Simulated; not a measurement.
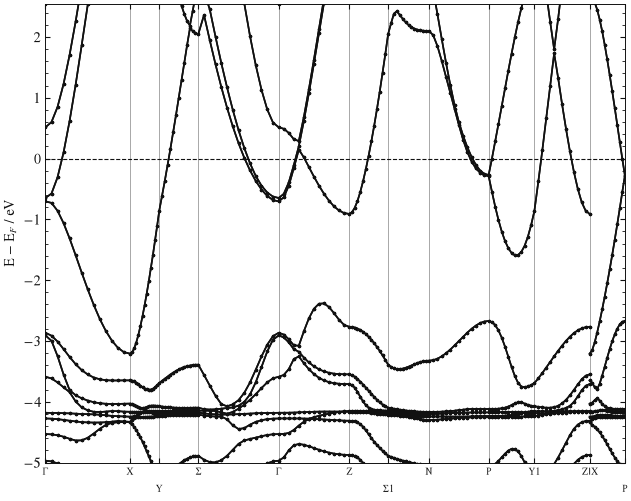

Band structure. Energies are counted from the Fermi level.

> Which Bravais lattice do the labels of the path belong to?

A body-centred tetragonal lattice: the path Γ–X–Y–Σ–Γ–Z–Σ1–N–P–Y1–Z|X–P runs through the special points of its Brillouin zone.

Input of the run:

```yaml
crystal:
  lattice:
    - [-1.782956, 1.782956, 3.02895]
    - [1.782956, -1.782956, 3.02895]
    - [1.782956, 1.782956, -3.02895]
  atoms:
    - { symbol: Lu, position: [0.0, 0.0, 0.0] }
    - { symbol: C, position: [0.392063, 0.392063, 0.0] }
    - { symbol: C, position: [0.607937, 0.607937, 0.0] }
hamiltonian:
  xc: pbesol
  pseudopotentials: { kind: paw_fr }
magnetization:
  noncollinear: true
  spin_orbit: true
kpoints:
  mp_grid: { grid: [10, 10, 10] }
  band_path:
    path:
      - [[0.0, 0.0, 0.0], [0.0, 0.0, 0.5], [-0.1732475282, 0.1732475282, 0.5], [-0.3366237641, 0.3366237641, 0.3366237641], [0.0, 0.0, 0.0], [0.5, 0.5, -0.5], [0.3366237641, 0.6633762359, -0.3366237641], [0.0, 0.5, 0.0], [0.25, 0.25, 0.25], [0.5, 0.5, -0.1732475282], [0.5, 0.5, -0.5]]
      - [[0.0, 0.0, 0.5], [0.25, 0.25, 0.25]]
    npoints: 14
scf:
  occupations: { method: fermi_dirac, width: 0.05 }
  n_extra_bands: 7
output:
  forces: true
  stress: true
  eigenvalues: true
  fatbands: false
```

System: LuC₂, space group I4/mmm (No. 139), 3 atoms in the primitive cell.

Computed with an electronic-structure code: PBEsol, built-in PAW, spin-orbit coupling, no magnetisation, 10×10×10 k mesh, 420 eV cutoff, Fermi-Dirac smearing of 0.05 eV.

> Does this material conduct, going by its bands?

A metal: bands cross the Fermi level along this path.

The PAW data sets were made with another functional. The k mesh is thin for a metal, so its Fermi level is uncertain. Semilocal functionals put the filled 4f levels of Lu too high. The cell is at −5 GPa in this functional. The cell comes from a database of computed structures, and whether it is the stable form of this composition wasn't checked. Bands are joined in order of energy, so crossings between the computed points show as kinks or gaps. In reduced coordinates of the cell that was run, X is (0, 0, 0.5), Y is (−0.173, 0.173, 0.5), Σ is (−0.337, 0.337, 0.337), Z is (0.5, 0.5, −0.5), Σ1 is (0.337, 0.663, −0.337), N is (0, 0.5, 0), P is (0.25, 0.25, 0.25) and Y1 is (0.5, 0.5, −0.173).

Timing: the PBEsol band structure with spin-orbit coupling behind this (3 atoms in its input) took 32 s of wall time on 2 threads of Intel Xeon Platinum 8375C (Ice Lake), with a peak memory of 0.68 GiB. The command was `dft run input.yaml --threads 2 --pin off --max-ram 5632MiB --backend cpu --events-out ev --progress --plain --runs-dir out`. The host was shared with other jobs. The program was a development build.
